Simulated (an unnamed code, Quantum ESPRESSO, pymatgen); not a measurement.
# NiS (Millerite): is the PBEsol cell converged?

The experiment: a structure determination of NiS (Millerite) (Canadian Mineralogist 12 253 1974; from the Crystallography Open Database) gives coordinates of symmetry R3m and, in the standard setting, a = 9.6190 Å, c = 3.1499 Å; the temperature isn't stated. Of 1 other database entry left by a screen for date, conditions and known doubts (one for each paper, copies merged, outliers from papers on other subjects dropped), 1 agrees within 0.3 % on the edges; its volume differs by -0.5 %. The database also has entries of this formula in P6_3/mmc and P6_3mc, which weren't examined. The calculations give a static lattice, without the thermal and zero-point expansion that the measured cell holds, so a cell somewhat smaller than measured can be the better one. Before PBEsol is judged against this, how far do numerical settings move its result?

Main program and level: unnamed code; plane-wave DFT, scalar-relativistic, without spin-orbit coupling; levels PBEsol, program as each step says.

## 1. Set-up

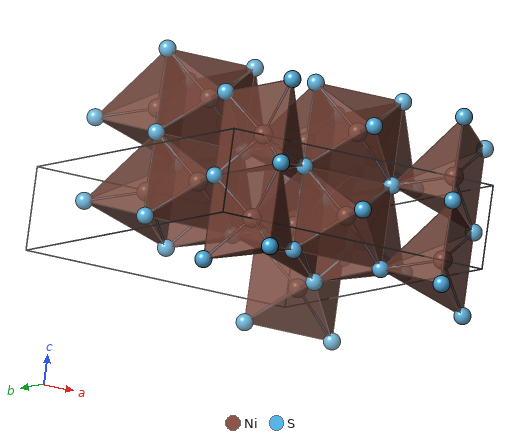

The starting structure, seen from a free direction (nickel brown, sulfur blue). 1×1×2 cells are drawn. This picture shows the conventional cell, with its axes. Some periodic images of atoms are drawn too.

## 2. PBEsol, the base run

PBEsol is the base level; it sets the cell against which the other runs are read. The cutoff is 420 eV.

The input, input.yaml:

```yaml
crystal:
  lattice:
    - [4.8095, 2.7767661197, 1.0499666667]
    - [-4.8095, 2.7767661197, 1.0499666667]
    - [0.0, -5.5535322393, 1.0499666667]
  atoms:
    - { symbol: Ni, position: [0.00019, 0.26362, 0.00019], spin: 1.0 }
    - { symbol: Ni, position: [0.00019, 0.00019, 0.26362], spin: 1.0 }
    - { symbol: Ni, position: [0.26362, 0.00019, 0.00019], spin: 1.0 }
    - { symbol: S, position: [0.7288, 0.3916, 0.7288] }
    - { symbol: S, position: [0.7288, 0.7288, 0.3916] }
    - { symbol: S, position: [0.3916, 0.7288, 0.7288] }
magnetization:
  spin_polarized: true
kpoints:
  mp_grid: { grid: [9, 9, 9] }
scf:
  occupations: { method: fermi_dirac, width: 0.05 }
hamiltonian:
  xc: pbesol
  pseudopotentials: { kind: paw, paw: { folder: soft_1 }, xc_functional: pbe }
relax:
  f_tol: 0.01
  max_steps: 60
  cell: { stress_tol: 0.02 }
output:
  forces: true
  stress: true
  write_density: true
  write_potential: true
  elf: true
  volumetric_format: npy
```

Started as:

```bash
$ dft run input.yaml --threads 4 --pin off --max-ram 10240MiB --backend cpu --events-out ev --progress --plain --runs-dir out
```

Numbers of over 12 decimals in the logs are rounded to 6 here.

Log:

```text
Engine: dft, aarch64-unknown-linux-gnu
Pseudopotentials: kind: paw
Pseudopotential: Ni, paw, valence charge 18, recommended cutoff 420 eV (normal), soft_1/Ni.paw
Pseudopotential: S, paw, valence charge 6, recommended cutoff 420 eV (normal), soft_1/S.paw
Functional definition: PBEsol
  exchange = pbesol_x
  correlation = pbesol_c
Crystal: 6 atoms, lattice volume = 84.133 Å³
Basis set: ecut = 420 eV, 1659 PW (Γ), exchange–correlation on 80×80×80 points (8 copies of the dense FFT grid, shifted against one another)
Bands: 45, of which v1, the nominal top of the filled ones, is band 36 counted from 1 (35 counted from 0)
Symmetry: 6 space group operations
Space group: R3m (ITA 160), of the structure as read, at distance tolerance 4.4e-5 Å
Magnetic group: BNS 160.65 (UNI 1295), of the structure as read, at distance tolerance 4.4e-5 Å
k-points: 85 of 729 (time reversal used)
Non-local potential: Ni, projectors of the file, l = 0: 3, l = 1: 2, l = 2: 3, l = 3: 1
Non-local potential: S, projectors of the file, l = 0: 2, l = 1: 2, l = 2: 1
PAW form: soft (Blöchl's): semilocal exchange-correlation on the pseudo side does not see the compensation charge
PAW frozen core: Ni, regenerated for the run's functional, and the local potential with it (the file was generated under x = pbe(κ = 0.804, μ = 0.219515), c = pbe(β = 0.066725))
PAW frozen core: S, regenerated for the run's functional, and the local potential with it (the file was generated under x = pbe(κ = 0.804, μ = 0.219515), c = pbe(β = 0.066725))
PAW one-centre angular grid: Ni, 590 points (default); XC on 64 Gauss nodes
PAW one-centre angular grid: S, 110 points (default); XC on 64 Gauss nodes
Initial density: superposition of atomic densities (chi_scale 0.1, normalization cell)
Starting moments: Σ|m| = 3 μB on 3 of 6 sites
Initial wavefunctions: pseudopotential atomic-orbital guess
Functional: x = pbesol(κ = 0.804, μ = 0.123457), c = pbesol(β = 0.046)
iter 1 solved again at ethr=1.17e-3 eV; its pass at ethr=3.10e-3 eV (dr2=8.43e-1 eV) is discarded
SCF iter   1: F=—  HF=-20067.757937 eV  |F-HF|=—  |Δ(HF+E_count)|=         —  Δρ=3.24e-2 (↑3.24e-2 ↓2.94e-2)  dr2=8.77e-1  dr2_m=3.57e-1  M=2.066 μB ∫|m|=2.183 μB  β_m=0.30  ethr=1.17e-3  ⟨swp⟩=1.6  Hψ=41623  notcnv=0
Mixer restart at iter 1: flushing history
preconditioner: auto → Kerker (q_TF=auto, 2.658 Å⁻¹)  [metal: Δε(μ)=0.004 eV  Ē_g=8.459 eV  σ=0.050 eV  W_gap=0.02  n_scr=30 (ndim 8)  ℏωp=28.0 eV  f_vac=0.000  D(μ)=4.96/eV (n_scr^D=42)]
spin=Collinear: Kerker preconditioning applied to the charge; magnetization (m = ρ↑ − ρ↓) channel mixes plain (no charge-response kernel on spin).
SCF iter   2: F=—  HF=-20068.845513 eV  |F-HF|=—  |Δ(HF+E_count)|=    1.09e0  Δρ=3.63e-2 (↑2.18e-2 ↓3.63e-2)  dr2=8.62e-1  dr2_m=4.77e-1  M=1.733 μB ∫|m|=1.861 μB  β_m=0.65  ethr=1.17e-3  ⟨swp⟩=1.8  Hψ=8080  notcnv=0
SCF iter   3: F=—  HF=-20071.280553 eV  |F-HF|=—  |Δ(HF+E_count)|=    2.44e0  Δρ=3.55e-2 (↑2.03e-2 ↓3.55e-2)  dr2=7.55e-1  dr2_m=5.42e-1  M=1.183 μB ∫|m|=1.333 μB  β_m=0.60  ethr=1.17e-3  ⟨swp⟩=2.9  Hψ=12282  notcnv=0
SCF iter   4: F=—  HF=-20072.196103 eV  |F-HF|=—  |Δ(HF+E_count)|=   9.16e-1  Δρ=3.04e-2 (↑5.78e-3 ↓3.04e-2)  dr2=6.66e-1  dr2_m=2.25e-1  M=0.640 μB ∫|m|=0.762 μB  β_m=0.58  ethr=1.05e-3  ⟨swp⟩=2.5  Hψ=10349  notcnv=0  defer=275
SCF iter   5: F=—  HF=-20072.358292 eV  |F-HF|=—  |Δ(HF+E_count)|=   1.62e-1  Δρ=2.06e-2 (↑2.06e-2 ↓9.76e-3)  dr2=4.79e-1  dr2_m=2.45e-2  M=0.245 μB ∫|m|=0.296 μB  β_m=0.92  ethr=9.25e-4  ⟨swp⟩=3.5  Hψ=16189  notcnv=0  defer=275
SCF iter   6: F=—  HF=-20072.437832 eV  |F-HF|=—  |Δ(HF+E_count)|=   7.95e-2  Δρ=1.88e-2 (↑1.69e-2 ↓1.88e-2)  dr2=7.75e-1  dr2_m=1.27e-3  M=-0.065 μB ∫|m|=0.072 μB  β_m=0.96  ethr=6.65e-4  ⟨swp⟩=1.8  Hψ=9618  notcnv=0  defer=246
SCF iter   7: F=—  HF=-20072.310387 eV  |F-HF|=—  |Δ(HF+E_count)|=         —  Δρ=4.44e-3 (↑9.02e-4 ↓4.44e-3)  dr2=1.19e-2  dr2_m=4.87e-3  M=-0.020 μB ∫|m|=0.027 μB  β_m=0.96  ethr=6.65e-4  ⟨swp⟩=2.0  Hψ=11054  notcnv=0  defer=247
Mixer restart at iter 7: flushing history
SCF iter   8: F=—  HF=-20072.316536 eV  |F-HF|=—  |Δ(HF+E_count)|=   6.15e-3  Δρ=5.70e-3 (↑5.70e-3 ↓4.46e-3)  dr2=4.71e-2  dr2_m=3.20e-4  M=-0.006 μB ∫|m|=0.009 μB  β_m=0.96  ethr=1.65e-5  ⟨swp⟩=2.9  Hψ=17598  notcnv=0  defer=251
SCF iter   9: F=—  HF=-20072.308696 eV  |F-HF|=—  |Δ(HF+E_count)|=   7.84e-3  Δρ=1.60e-3 (↑1.05e-3 ↓1.60e-3)  dr2=3.23e-3  dr2_m=6.22e-5  M=-0.004 μB ∫|m|=0.006 μB  β_m=0.85  ethr=1.65e-5  ⟨swp⟩=2.0  Hψ=15050  notcnv=0  defer=245
SCF iter  10: F=—  HF=-20072.307502 eV  |F-HF|=—  |Δ(HF+E_count)|=   1.19e-3  Δρ=2.80e-4 (↑2.80e-4 ↓6.25e-5)  dr2=6.54e-5  dr2_m=1.52e-5  M=-0.001 μB ∫|m|=0.002 μB  β_m=0.93  ethr=4.49e-6  ⟨swp⟩=2.4  Hψ=12983  notcnv=0  defer=245
SCF iter  11: F=—  HF=-20072.307493 eV  |F-HF|=—  |Δ(HF+E_count)|=   9.21e-6  Δρ=1.47e-4 (↑5.85e-5 ↓1.47e-4)  dr2=2.25e-5  dr2_m=1.63e-6  M=-0.000 μB ∫|m|=0.001 μB  β_m=0.96  ethr=9.08e-8  ⟨swp⟩=2.7  Hψ=12121  notcnv=0  defer=245
SCF iter  12: F=—  HF=-20072.307491 eV  |F-HF|=—  |Δ(HF+E_count)|=   1.99e-6  Δρ=9.03e-5 (↑3.58e-5 ↓9.03e-5)  dr2=9.26e-6  dr2_m=6.63e-7  M=-0.000 μB ∫|m|=0.000 μB  β_m=0.98  ethr=3.13e-8  ⟨swp⟩=1.0  Hψ=7650  notcnv=0  defer=245
[...]
SCF 1 converged in 16 iterations: F = -20072.307490 eV  dr2 = 3.46e-11
  greatest PAW one-centre occupation: 1.001 electrons in one spin orbital (limit 2), on the Ni atom at site 2 (counted from 0), in its partial waves of l = 1
relax step   1: F+E_penalty+E_count = -20072.30749044 eV  Δ(F+E_penalty+E_count) = +0.000e0 eV  max|allowed force component| = 1.757e-1 eV/Å  Δτ_max = 0.0000 Å  P = -7.887 GPa  Ω = 84.133 Å³  (16 SCF iters, dr2 threshold 1.00e-7 eV, accepted)
[...]
relax step   2: F+E_penalty+E_count = -20072.41010933 eV  Δ(F+E_penalty+E_count) = -1.026e-1 eV  max|allowed force component| = 9.013e-2 eV/Å  Δτ_max = 0.0048 Å  P = -3.900 GPa  Ω = 81.391 Å³  energy of the carried Pulay correction = +1.044e-3 eV  (9 SCF iters, dr2 threshold 6.00e-7 eV, accepted)
[...]
relax step   3: F+E_penalty+E_count = -20072.44022126 eV  Δ(F+E_penalty+E_count) = -3.011e-2 eV  max|allowed force component| = 2.405e-2 eV/Å  Δτ_max = 0.0075 Å  P = +0.600 GPa  Ω = 78.805 Å³  energy of the carried Pulay correction = +2.062e-3 eV  (9 SCF iters, dr2 threshold 6.00e-7 eV, accepted)
[...]
relax step   4: F+E_penalty+E_count = -20072.44002447 eV  Δ(F+E_penalty+E_count) = +1.968e-4 eV  max|allowed force component| = 5.759e-2 eV/Å  Δτ_max = 0.0052 Å  P = +0.172 GPa  Ω = 78.953 Å³  energy of the carried Pulay correction = +2.003e-3 eV  (7 SCF iters, dr2 threshold 6.00e-7 eV, rejected (line search))
[...]
relax step   5: F+E_penalty+E_count = -20072.44065696 eV  Δ(F+E_penalty+E_count) = -4.357e-4 eV  max|allowed force component| = 8.239e-3 eV/Å  Δτ_max = 0.0008 Å  P = +0.273 GPa  Ω = 78.959 Å³  energy of the carried Pulay correction = +2.000e-3 eV  (11 SCF iters, accepted)
[...]
relax step   6: F+E_penalty+E_count = -20072.44072990 eV  Δ(F+E_penalty+E_count) = -7.294e-5 eV  max|allowed force component| = 4.718e-4 eV/Å  Δτ_max = 0.0006 Å  P = +0.002 GPa  Ω = 79.098 Å³  energy of the carried Pulay correction = +1.945e-3 eV  (7 SCF iters, dr2 threshold 1.91e-7 eV, accepted)
[...]
relax step   7: F+E_penalty+E_count = -20072.43868820 eV  Δ(F+E_penalty+E_count) = +2.042e-3 eV  max|allowed force component| = 6.223e-4 eV/Å  Δτ_max = 0.0000 Å  P = +0.011 GPa  Ω = 79.098 Å³  stress off target by 1.13e-2 GPa  SCF on the basis re-selected at this cell (its energy is not comparable with the rows above)  (11 SCF iters)
basis re-selected at this cell: Δ(F+E_penalty+E_count) = +2.042e-3 eV, ΔP = +0.009 GPa vs the last step (what re-selecting the basis moved, of the pressure what is left beyond the Pulay correction that the steps carried, after the strain that the cell walked since its last selection, with what the two solves' SCF thresholds leave and, on support functions, any second-order correction that the steps lacked; it is no m [...]
SCF converged after 11 iterations
Magnetization: -0.0000 μB (36.0000 up, 36.0000 down)
Absolute magnetization: 0.0000 μB (∫|ρ↑−ρ↓|, with the PAW one-centre terms)
Spin contamination: 0.0000 ħ² per cell (⟨S²⟩ above its minimum at these occupations)
Per-site moments (μB) at R_I (Å): [(-5.802030752081774e-10, 0.911627), (-5.802032090836901e-10, 0.911627), (-5.802030421302203e-10, 0.911627), (1.2997620609688557e-10, 0.911627), (1.299762925829572e-10, 0.911627), (1.29976192588004e-10, 0.911627)]
Free energy (F): -20072.438688 eV
Harris-Foulkes:  -20072.438688 eV  (|F-HF|=3.64e-12)
Internal energy: -20072.414191 eV  (E = F + TS)
E sigma→0 (E₀):  -20072.426439 eV
Entropy (-TS):   -0.024497 eV (-4.083 meV/atom)
Fermi energy:    13.236813 eV
--- Per-component energies (eV) ---
  E_band       = -1047.500547
  E_kinetic    = 1344.350765
  E_local      = -11845.636561  (includes V_loc(G=0)·N_el)
  E_nonlocal   = -241.205815
  E_hartree    = 6101.609098
  E_xc         = -603.499611
  E_vxc        = -688.021381  (∫ρ·V_xc dr)
  E_paw        = -6643.424634  (= ΣΔE_a)
  E_vpaw       = -1820.208674  (= ΣTr[D̂ρ^β])
  E_aug_tail   = 0.002826  (compensation charges beyond the density's cutoff)
  E_ewald      = -8185.387975
  E_core_change = 0.777716  (= ΣΔE_core)
  E_smearing   = -0.024497  (= −TS)
  E_closure    = 0.000000  (closes the sum)
  Σ components = -20072.438688   (vs F -20072.438688, Δ=0.00e0)
--- Forces (eV/Å), atoms counted from 1 ---
  atom   1  Ni    -0.00053889     0.00031113     0.00002823
  atom   2  Ni     0.00000000    -0.00062225     0.00002823
  atom   3  Ni     0.00053889     0.00031113     0.00002823
  atom   4  S      0.00016842    -0.00009724    -0.00002830
  atom   5  S     -0.00000000     0.00019447    -0.00002830
  atom   6  S     -0.00016842    -0.00009724    -0.00002830
  max |Σ_I F_I| component: 1.88e-7 eV/Å
--- Stress (GPa, compression-positive) ---
        0.010905      -0.000000       0.000000
       -0.000000       0.010905       0.000000
        0.000000       0.000000       0.011272
  P = ⅓ Tr σ = 0.0110 GPa (0.110 kbar)
--- Band table (eV; the first three rows and the last of 170) ---
  k-point 0 ↑: bands = [... 32 lower, 11.5697, 12.2188, 13.0434, 14.0346, 14.0346, 14.2571, 14.2571, 17.5223, ... 5 higher]
  k-point 1 ↑: bands = [... 32 lower, 11.6038, 12.3009, 12.6522, 13.3176, 13.3497, 14.4261, 14.4652, 18.2898, ... 5 higher]
  k-point 2 ↑: bands = [... 32 lower, 11.6938, 12.1264, 12.4489, 12.6584, 12.6694, 14.3687, 14.4859, 18.2786, ... 5 higher]
  k-point 84 ↓: bands = [... 32 lower, 11.6263, 11.7404, 12.3639, 12.4892, 13.6047, 13.7818, 14.6789, 16.8672, ... 5 higher]
--- Relaxed structure (6 steps of the walk, 5 accepted, 1 SCFs on fresh bases) ---
  F+E_penalty+E_count = -20072.43868820 eV   max|allowed force component| = 6.223e-4 eV/Å   (the final SCF, on the basis selected at the relaxed cell)
  cell:  # Å, volume = 79.0977 Å³
    - [4.705472, 2.716705, 1.031257]
    - [-4.705472, 2.716705, 1.031257]
    - [0, -5.433411, 1.031257]
  atoms:
    - { symbol: Ni, position: [0.00312113, 0.267766, 0.00312113] }
    - { symbol: Ni, position: [0.00312113, 0.00312113, 0.267766] }
    - { symbol: Ni, position: [0.267766, 0.00312113, 0.00312113] }
    - { symbol: S, position: [0.725421, 0.388349, 0.725421] }
    - { symbol: S, position: [0.725421, 0.725421, 0.388349] }
    - { symbol: S, position: [0.388349, 0.725421, 0.725421] }
```

Wall time 2.3 min (4 threads of Arm Neoverse V2, shared host); peak memory 0.73 GiB.

The PAW files were generated with PBE; the program regenerates their frozen core and local potential for this functional.

Relaxation path:

| step | energy less that of the first step (eV) | largest force component (eV/Å) | pressure (GPa) | volume (Å³) |
| --- | --- | --- | --- | --- |
| 1 | 0.0000 | 0.1757 | -7.89 | 84.13 |
| 2 | -0.1026 | 0.0901 | -3.90 | 81.39 |
| 3 | -0.1327 | 0.0241 | 0.60 | 78.81 |
| 4 | -0.1325 | 0.0576 | 0.17 | 78.95 |
| 5 | -0.1332 | 0.0082 | 0.27 | 78.96 |
| 6 | -0.1332 | 0.0005 | 0.00 | 79.10 |
| 7* | -0.1312 | 0.0006 | 0.01 | 79.10 |

Relaxation steps marked * repeat the geometry before them on a plane-wave basis chosen anew for their cell, so energy and pressure can jump there. Relaxation step 4 was tried and not accepted.

The run keeps the 6 symmetry operations that it works with, so distortions that break them were not tested.

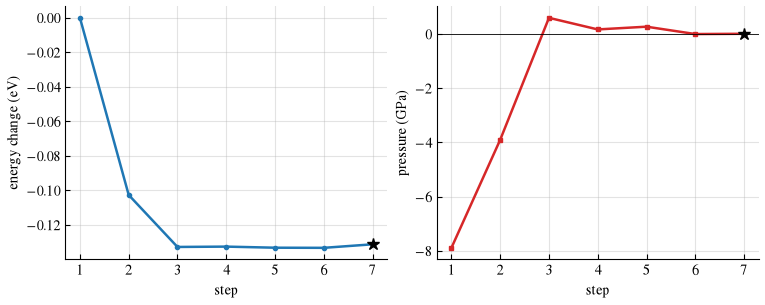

Energy and pressure along the relaxation. Stars mark steps on a basis chosen anew.

| conventional cell, symmetrised | before | after | change |
| --- | --- | --- | --- |
| a (Å) | 9.619 | 9.411 | -2.2 % |
| b (Å) | 9.619 | 9.411 | -2.2 % |
| c (Å) | 3.150 | 3.094 | -1.8 % |
| volume (Å³/atom) | 14.02 | 13.18 | -6.0 % |

The atoms that moved most (Å, as changes of fractional coordinates times the final cell):

| atom | dx | dy | dz | length |
| --- | --- | --- | --- | --- |
| Ni2 | 0.000 | -0.007 | 0.010 | 0.012 |
| Ni1 | -0.006 | 0.003 | 0.010 | 0.012 |
| Ni3 | 0.006 | 0.003 | 0.010 | 0.012 |
| S4 | -0.001 | 0.000 | -0.010 | 0.010 |
| S6 | 0.001 | 0.000 | -0.010 | 0.010 |
| S5 | 0.000 | -0.001 | -0.010 | 0.010 |

Final coordinates:

```xyz
6
Lattice="4.7055 2.7167 1.0313 -4.7055 2.7167 1.0313 0.0000 -5.4334 1.0313" Properties=species:S:1:pos:R:3 pbc="T T T"
Ni   -1.2453    0.7190    0.2826
Ni    0.0000   -1.4379    0.2826
Ni    1.2453    0.7190    0.2826
S     1.5861   -0.9157    1.8967
S     0.0000    1.8315    1.8967
S    -1.5861   -0.9157    1.8967
```

Conventional cell: a = 9.4109 Å (-2.16 %), c = 3.0938 Å (-1.78 %); volume 13.183 Å³ an atom; the starting moments died out.

PBEsol: volume error -6.0 %.

## 3. PBEsol, k-mesh 4×4×4

This run takes the base input with another k-mesh, to see whether the cell has converged in Brillouin-zone sampling.

Edit input.yaml of step 2 so:

```diff
@@ -15,3 +15,3 @@
 kpoints:
-  mp_grid: { grid: [9, 9, 9] }
+  mp_grid: { grid: [4, 4, 4] }
 scf:
@@ -28,5 +28 @@
   stress: true
-  write_density: true
-  write_potential: true
-  elf: true
-  volumetric_format: npy
```

Log:

```text
[...]
Crystal: 6 atoms, lattice volume = 84.133 Å³
Basis set: ecut = 420 eV, 1659 PW (Γ), exchange–correlation on 80×80×80 points (8 copies of the dense FFT grid, shifted against one another)
Bands: 45, of which v1, the nominal top of the filled ones, is band 36 counted from 1 (35 counted from 0)
Symmetry: 6 space group operations
[...]
- [-4.701927, 2.714659, 1.031238]
    - [0, -5.429318, 1.031238]
  atoms:
    - { symbol: Ni, position: [0.00384286, 0.268195, 0.00384286] }
    - { symbol: Ni, position: [0.00384286, 0.00384286, 0.268195] }
    - { symbol: Ni, position: [0.268195, 0.00384286, 0.00384286] }
    - { symbol: S, position: [0.725074, 0.387172, 0.725074] }
    - { symbol: S, position: [0.725074, 0.725074, 0.387172] }
    - { symbol: S, position: [0.387172, 0.725074, 0.725074] }
[key lines of the parts left out:]
SCF converged after 11 iterations
Magnetization: 0.0000 μB (36.0000 up, 36.0000 down)
Free energy (F): -20072.494345 eV
Fermi energy:    13.168331 eV
P = ⅓ Tr σ = 0.0117 GPa (0.117 kbar)
```

It took 20 s on 4 threads; peak memory 0.42 GiB.

Conventional cell: a = 9.4039 Å (-2.24 %), c = 3.0937 Å (-1.78 %); volume 13.163 Å³ an atom; the starting moments died out.

PBEsol, k-mesh 4×4×4: volume error -6.1 %, against -6.0 % for PBEsol; the edges move by 0.08 % at most.

## 4. PBEsol, k-mesh 7×7×7

This run takes the base input with another k-mesh, to see whether the cell has converged in Brillouin-zone sampling.

Edit input.yaml of step 3 so:

```diff
@@ -15,3 +15,3 @@
 kpoints:
-  mp_grid: { grid: [4, 4, 4] }
+  mp_grid: { grid: [7, 7, 7] }
 scf:
```

Log:

```text
[...]
Crystal: 6 atoms, lattice volume = 84.133 Å³
Basis set: ecut = 420 eV, 1659 PW (Γ), exchange–correlation on 80×80×80 points (8 copies of the dense FFT grid, shifted against one another)
Bands: 45, of which v1, the nominal top of the filled ones, is band 36 counted from 1 (35 counted from 0)
Symmetry: 6 space group operations
[...]
- [-4.699989, 2.713540, 1.033856]
    - [0, -5.427080, 1.033856]
  atoms:
    - { symbol: Ni, position: [0.00310254, 0.267796, 0.00310254] }
    - { symbol: Ni, position: [0.00310254, 0.00310254, 0.267796] }
    - { symbol: Ni, position: [0.267796, 0.00310254, 0.00310254] }
    - { symbol: S, position: [0.725471, 0.388256, 0.725471] }
    - { symbol: S, position: [0.725471, 0.725471, 0.388256] }
    - { symbol: S, position: [0.388256, 0.725471, 0.725471] }
[key lines of the parts left out:]
SCF converged after 11 iterations
Magnetization: -0.0000 μB (36.0000 up, 36.0000 down)
Free energy (F): -20072.426011 eV
Fermi energy:    13.231404 eV
P = ⅓ Tr σ = 0.0115 GPa (0.115 kbar)
```

Elapsed: 66 s, on 4 threads; peak memory 0.55 GiB; 4.3 min of CPU time.

Conventional cell: a = 9.4000 Å (-2.28 %), c = 3.1016 Å (-1.53 %); volume 13.185 Å³ an atom; the starting moments died out.

PBEsol, k-mesh 7×7×7: volume error -6.0 %, against -6.0 % for PBEsol; the edges move by 0.25 % at most.

[end of part 1 of 2]

[Logs are printed without paths, hosts, clocks, repeated set-up lines and the standing remarks that a program may print on its own settings, such as how far it seeks lower states.]

[Hosts, paths, dates, database ids (printed as entryN), source tags and the programs' standing remarks are cut or masked in the printed files.]

[Quantum ESPRESSO's closing line is left out.]

[This study's Quantum ESPRESSO runs used version 7.5.]
